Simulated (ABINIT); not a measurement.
# How slowly RPA converges: KF (Pm-3m), part 2 of 2

How does the RPA correlation energy of KF (Pm-3m) approach its basis limit?

ABINIT 10.8.3.22 (patched build); LDA and many-body steps on it, plane waves.

So far. Step 2 (Empty states on the mesh, 4×4×4 mesh, 166 bands): On this mesh the gap is 5.937 eV. Step 3 (RPA energy: 4×4×4 mesh, 31 bands, screening to 54.4 eV): Local fields lower ε∞ by 8 %. On a Γ-centred mesh this coarse the value itself is usually too large, while a short band sum pulls it down.

### 5. RPA energy: 4×4×4 mesh, 101 bands, screening to 136.1 eV

Level of this step: RPA screening on LDA, plane waves, norm-conserving pseudopotentials (ABINIT).

The input, run.abi:

```
acell 3*1.0 Angstrom
rprim 
  3.258955000000 0.000000000000 0.000000000000
  0.000000000000 3.258955000000 0.000000000000
  0.000000000000 0.000000000000 3.258955000000
ntypat 2
znucl 19 9
natom 2
typat 1 2
xred 
  0.000000000000 0.000000000000 0.000000000000
  0.500000000000 0.500000000000 0.500000000000
pp_dirpath "pseudos"
pseudos "K.upf, F.upf"
ecut 36
ngkpt 4 4 4
nshiftk 1
shiftk 0 0 0
kptopt 1
chksymbreak 0
istwfk *1
occopt 1
irdwfk 1
optdriver 3
nband 101
ecuteps 5
inclvkb 2
awtr 1
symchi 1
gwcalctyp 1
nfreqre 0
nfreqim 8
gwrpacorr 1
indata_prefix "in"
outdata_prefix "out"
tmpdata_prefix "tmp"
```

Command:

```bash
$ abinit run.abi > log
```

Numbers of over 12 decimals in the logs are rounded to 6 here.

Output:

```text
.Version 10.8.3.22 of ABINIT. v10.8.2 released Aug 2026.

 Symmetries : space group Pm -3 m (#221); Bravais cP (primitive cubic)
[... echo of the input left out ...]
== DATASET  1 ==================================================================
-   mpi_nproc: 1, omp_nthreads: -1 (-1 if OMP is not activated)

--- !DatasetInfo
iteration_state: {dtset: 1, }
dimensions: {natom: 2, nkpt: 10, mband: 101, nsppol: 1, nspinor: 1, nspden: 1, mpw: 2469, }
cutoff_energies: {ecut:  36.0, pawecutdg:  -1.0, }
[...]
[... chi0 elements left out ...]
  [... further frequencies ...]

 For q-point:  0.000010 0.000020 0.000030
  dielectric constant =   2.1083
  dielectric constant without local fields =   2.3194

  Average fulfillment of the sum rule on Im[epsilon] for q-point    1 :     70.08  [%]
[... wings left out ...]
  q-point number  2        q = ( 0.250000, 0.000000, 0.000000) [r.l.u.]
--------------------------------------------------------------------------------
[... chi0 elements left out ...]
  [... further frequencies ...]

  Average fulfillment of the sum rule on Im[epsilon] for q-point    2 :     78.45  [%]

 [... 8 further q-points ...]
```

Wall time 50 s (1 MPI rank of Intel Xeon Platinum 8375C at 2.90GHz (Ice Lake), shared host); peak memory 0.32 GiB.

Numbers from this step:

* ε∞ with local fields, on this mesh, along the program's q direction: 2.108
* the same without local fields: 2.319
* plasma frequency: 25.25 eV
* plane waves in the screening matrix: 123
* RPA correlation energy: -14.73 eV

### 6. RPA energy: 4×4×4 mesh, 152 bands, screening to 179.6 eV

run.abi: that of step 5 with these lines changed.

```diff
@@ -24,4 +24,4 @@
 optdriver 3
-nband 101
-ecuteps 5
+nband 152
+ecuteps 6.6
 inclvkb 2
```

Command:

```bash
$ abinit run.abi > log
```

Output:

```text
.Version 10.8.3.22 of ABINIT. v10.8.2 released Aug 2026.

 Symmetries : space group Pm -3 m (#221); Bravais cP (primitive cubic)
[... echo of the input left out ...]
== DATASET  1 ==================================================================
-   mpi_nproc: 1, omp_nthreads: -1 (-1 if OMP is not activated)

--- !DatasetInfo
iteration_state: {dtset: 1, }
dimensions: {natom: 2, nkpt: 10, mband: 152, nsppol: 1, nspinor: 1, nspden: 1, mpw: 2469, }
cutoff_energies: {ecut:  36.0, pawecutdg:  -1.0, }
[...]
[... chi0 elements left out ...]
  [... further frequencies ...]

 For q-point:  0.000010 0.000020 0.000030
  dielectric constant =   2.1062
  dielectric constant without local fields =   2.3212

  Average fulfillment of the sum rule on Im[epsilon] for q-point    1 :     78.35  [%]
[... wings left out ...]
  q-point number  2        q = ( 0.250000, 0.000000, 0.000000) [r.l.u.]
--------------------------------------------------------------------------------
[... chi0 elements left out ...]
  [... further frequencies ...]

  Average fulfillment of the sum rule on Im[epsilon] for q-point    2 :     84.18  [%]

 [... 8 further q-points ...]
```

Run time: 1.8 min. Hardware: 1 MPI rank; peak memory 0.45 GiB.

This step gave:

```yaml
eps_infinity_with_local_fields_on_this_mesh_along_the_program_s_q_direction: 2.106
the_same_without_local_fields: 2.321
plasma_frequency: 25.25 eV
plane_waves_in_the_screening_matrix: 179
rpa_correlation_energy: -17.49 eV
```

### 7. RPA energy: 4×4×4 mesh, 59 bands, screening to 136.1 eV, 4 frequencies

run.abi: that of step 6 with these lines changed.

```diff
@@ -24,4 +24,4 @@
 optdriver 3
-nband 152
-ecuteps 6.6
+nband 59
+ecuteps 5
 inclvkb 2
@@ -31,3 +31,3 @@
 nfreqre 0
-nfreqim 8
+nfreqim 4
 gwrpacorr 1
```

Command:

```bash
$ abinit run.abi > log
```

Output:

```text
.Version 10.8.3.22 of ABINIT. v10.8.2 released Aug 2026.

 Symmetries : space group Pm -3 m (#221); Bravais cP (primitive cubic)
[... echo of the input left out ...]
== DATASET  1 ==================================================================
-   mpi_nproc: 1, omp_nthreads: -1 (-1 if OMP is not activated)

--- !DatasetInfo
iteration_state: {dtset: 1, }
dimensions: {natom: 2, nkpt: 10, mband: 59, nsppol: 1, nspinor: 1, nspden: 1, mpw: 2469, }
cutoff_energies: {ecut:  36.0, pawecutdg:  -1.0, }
[...]
[... chi0 elements left out ...]
  [... further frequencies ...]

 For q-point:  0.000010 0.000020 0.000030
  dielectric constant =   2.1051
  dielectric constant without local fields =   2.3130

  Average fulfillment of the sum rule on Im[epsilon] for q-point    1 :     54.95  [%]
[... wings left out ...]
  q-point number  2        q = ( 0.250000, 0.000000, 0.000000) [r.l.u.]
--------------------------------------------------------------------------------
[... chi0 elements left out ...]
  [... further frequencies ...]

  Average fulfillment of the sum rule on Im[epsilon] for q-point    2 :     68.14  [%]

 [... 8 further q-points ...]
```

Run time: 24 s. Hardware: 1 MPI rank; peak memory 0.22 GiB.

Numbers from this step:

```
ε∞ with local fields, on this mesh, along the program's q direction : 2.105
the same without local fields                                       : 2.313
plasma frequency                                                    : 25.25 eV
plane waves in the screening matrix                                 : 123
RPA correlation energy                                              : -12.63 eV
```

### 8. The rungs together

Times are wall times on 1 MPI rank of Intel Xeon Platinum 8375C at 2.90GHz (Ice Lake), shared host, good to a factor of about two.

| bands | cutoff (eV) | plane waves | frequencies | E_c (eV/atom) | time |
| --- | --- | --- | --- | --- | --- |
| 31 | 54.4 | 27 | 8 | -2.819 | 8.8 s |
| 59 | 89.8 | 81 | 8 | -5.735 | 23 s |
| 101 | 136.1 | 123 | 8 | -7.366 | 50 s |
| 152 | 179.6 | 179 | 8 | -8.744 | 1.8 min |
| 59 | 136.1 | 123 | 4 | -6.316 | 24 s |

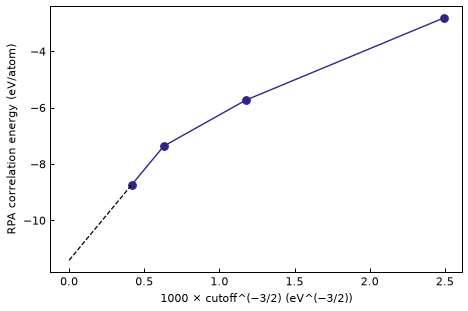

Correlation energy against the cutoff to the power −3/2; dashed, the line to the limit.

### 9. What came out

```yaml
4x4x4_mesh_31_bands_screening_to_54p4_ev: -2.819 eV/atom
4x4x4_mesh_59_bands_screening_to_89p8_ev: -5.735 eV/atom
4x4x4_mesh_101_bands_screening_to_136p1_ev: -7.366 eV/atom
4x4x4_mesh_152_bands_screening_to_179p6_ev: -8.744 eV/atom
limit_by_the_two_highest_rungs: -11.42 eV/atom
```

In words: Rows off the diagonal of bands and cutoff are checks and stay out of the ladder. The energy is still falling: −1.379 eV/atom over the last rung. A line in cutoff^(−3/2) puts the limit near -11.42 eV/atom, 31 % beyond the top rung; the pair below gives -9.25, so the estimate is rough. The value holds the valence electrons of these pseudopotentials alone, on one mesh; differences between structures converge far faster than the total.

[Paths, hosts, dates, memory and timing lines, banners, echoed tables and standing remarks are left out of the program output.]

[Logs are printed without paths, hosts, clocks, repeated set-up lines and the standing remarks that a program may print on its own settings, such as how far it seeks lower states.]

[Runs of the session that timed out or met a known fault of the program may be left out.]

[Hosts, paths, dates, database ids (printed as entryN), source tags and the programs' standing remarks are cut or masked in the printed files.]

[G0W0 gaps are taken among the corrected bands and points alone; a level outside them can change the order at an edge.]

[Where the unnamed code stands beside ABINIT at settings called matched, ABINIT's density can come from a denser mesh and the files from another edition; pairs whose starting gaps differed by over 0.03 eV were left out, so agreement reads better than it is.]
